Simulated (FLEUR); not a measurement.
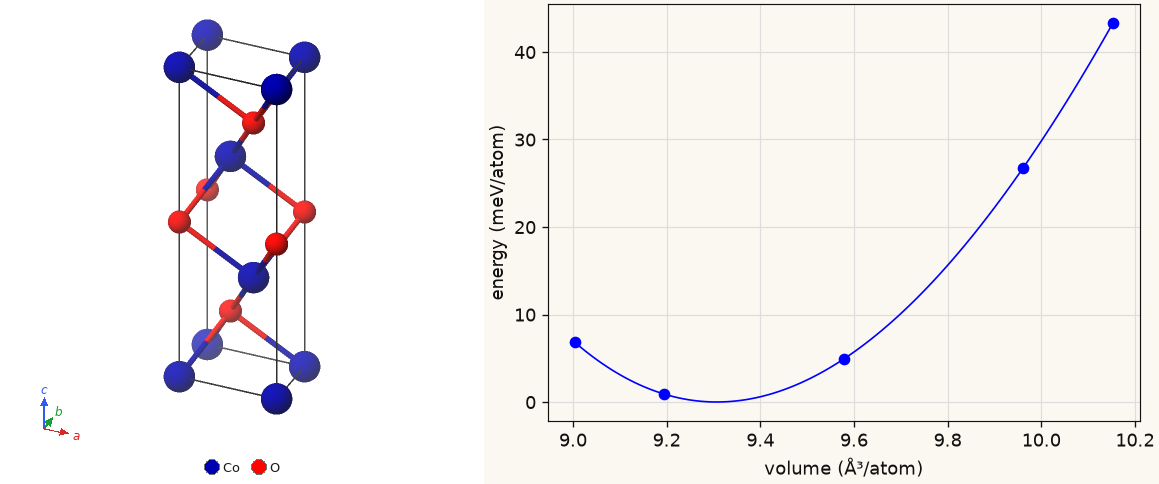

Plotted: energy against volume for CoO, space group R-3m (No. 166). The conventional cell is drawn beside the plot.

Cell as given: a = 2.996 Å, b = 2.996 Å, c = 2.996 Å, α = 60.33°, β = 60.33°, γ = 60.33°; 2 atoms.

How it was computed, with FLEUR MaX-R8.1 (later development tree): all-electron LAPW DFT, collinear spins; energies at scaled volumes of the given cell, shape and fractions fixed, counted from the fit's minimum, third-order Birch-Murnaghan fit. Level: SCAN, collinear spin.

```
         setting                         value
          k mesh                      11×11×11
     occupations                   Fermi–Dirac
  smearing width                       0.05 eV
      potentials                  all electron
program settings  basis FLAPW, kmax 4.8 1/bohr
```

Q: Give the fitted equation-of-state parameters.

A: A third-order Birch–Murnaghan fit gives V0 = 9.31 Å³/atom, B0 = 209 GPa and B′ = 4.1.

Keep in mind: shape and atomic fractions are frozen while scaling, which makes layered, chain and framework solids too stiff.

The computed values:

| volume (Å³/atom) | energy (meV/atom) |
| --- | --- |
| 9.00 | 6.84 |
| 9.20 | 0.93 |
| 9.58 | 4.88 |
| 9.96 | 26.79 |
| 10.15 | 43.28 |
